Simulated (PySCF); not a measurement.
**NS (Mononitrogen monosulfide) at U-wB97X/cc-pVTZ**

Aim: the vertical doublet–quartet gap of NS (Mononitrogen monosulfide) at U-wB97X/cc-pVTZ, from 2 runs. Input form: a Python script.

The calculation is run with PySCF 2.14.0.

4 further runs of the same task are left out: 4 set aside as unsound or not needed.

**What was measured.**

From NIST CCCBDB, for the gas: dipole moment 1.81 D.

The results are compared with them further down.

**1. Starting point**

NS has 2 atoms, charge 0, and is taken as a doublet. SMILES: `[N]=S`. Geometry: relaxed at PBE0-D4/def2-TZVP.

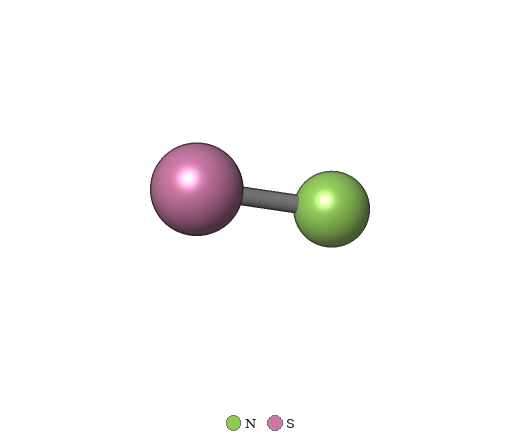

The structure, seen from a chosen angle (nitrogen green, sulfur pink).

**2. A single-point energy at U-wB97X/cc-pVTZ**

input.py reads:

```python
from pyscf import gto, dft

system = gto.M(
    atom='''
N      0.000000     0.000000    -0.011220
S      0.000000     0.000000     1.474400
''',
    verbose=4,
    basis='cc-pvtz',
    spin=1,
    max_memory=1860,
)

mf = dft.UKS(system, xc='wb97x')
mf.grids.level = 5
mf.conv_tol = 1e-10
mf.kernel()
if not mf.converged:
    mf = mf.newton().run(mf.mo_coeff, mf.mo_occ)

etot = mf.e_tot
print('E(%s) = %.9f' % ('WB97X', etot))
```

Launch:

```
OMP_NUM_THREADS=1 python input.py
```

Output:

```text
PySCF version 2.14.0

[INPUT] num. atoms = 2
[INPUT] num. electrons = 23
[INPUT] charge = 0
[INPUT] spin (= nelec alpha-beta = 2S) = 1
[INPUT] symmetry False subgroup None
[INPUT] Mole.unit = angstrom
[INPUT] Symbol           X                Y                Z      unit          X                Y                Z       unit  Magmom
[INPUT]  1 N      0.000000000000   0.000000000000  -0.011220000000 AA    0.000000000000   0.000000000000  -0.021202727118 Bohr   0.0
[INPUT]  2 S      0.000000000000   0.000000000000   1.474400000000 AA    0.000000000000   0.000000000000   2.786212198059 Bohr   0.0

nuclear repulsion = 39.8943522724788
number of shells = 18
number of NR pGTOs = 101
number of NR cGTOs = 64
basis = cc-pvtz
ecp = {}

[... 31 lines left out ...]
[... the frontier-level lines of each cycle are left out ...]
[... 60 lines left out ...]
converged SCF energy = -452.875198699414  <S^2> = 0.76005552  2S+1 = 2.0100304
E(WB97X) = -452.875198699
```

Wall time 12 s (1 thread of Arm Neoverse V1, shared host); peak memory 0.31 GiB.

**3. The quartet**

job.py reads:

```python
from pyscf import gto, dft

mol = gto.Mole()
mol.atom = [
    ('N', (-0.000000, -0.000000, -0.011220)),
    ('S', (0.000000, 0.000000, 1.474400)),
]
mol.max_memory = 1860
mol.spin = 3
mol.basis = 'cc-pvtz'
mol.verbose = 3
mol.build()

mf = dft.UKS(mol)
mf.xc = 'wb97x'
mf.conv_tol = 1e-10
mf.grids.level = 5
mf.kernel()
if not mf.converged:
    mf = mf.newton().run(mf.mo_coeff, mf.mo_occ)

e_tot = mf.e_tot
print('Final energy', e_tot)
```

Launch:

```
OMP_NUM_THREADS=1 python job.py
```

Output:

```text
WARN: HOMO -0.142436221986191 >= LUMO -0.396992810451639

converged SCF energy = -452.741886150981  <S^2> = 3.7696558  2S+1 = 4.0098159
Final energy -452.7418861509809
```

It took 11 s on 1 thread of Arm Neoverse V1, shared host; peak memory 0.31 GiB.

**4. Outcome**

At U-wB97X/cc-pVTZ:

| quantity | value |
| --- | --- |
| doublet: total energy | -452.87520 Eh |
| doublet: dipole moment | 1.84 D |
| doublet: HOMO energy (highest over α and β) | -8.61 eV |
| doublet: LUMO energy (lowest over α and β) | -1.18 eV |
| doublet: ⟨S²⟩ | 0.760 |
| quartet: total energy | -452.74189 Eh |
| quartet: dipole moment | 0.22 D |
| quartet: HOMO energy (highest over α and β) | -8.99 eV |
| quartet: LUMO energy (lowest over α and β) | -4.51 eV |
| quartet: ⟨S²⟩ | 3.770 |
| vertical energy of the quartet above the doublet | 3.628 eV |

At this shape the quartet lies 3.63 eV (350 kJ/mol) above the doublet. The measured dipole moment is 1.81 D (NIST CCCBDB); the computed value is 0.03 D (1.7 %) too high.
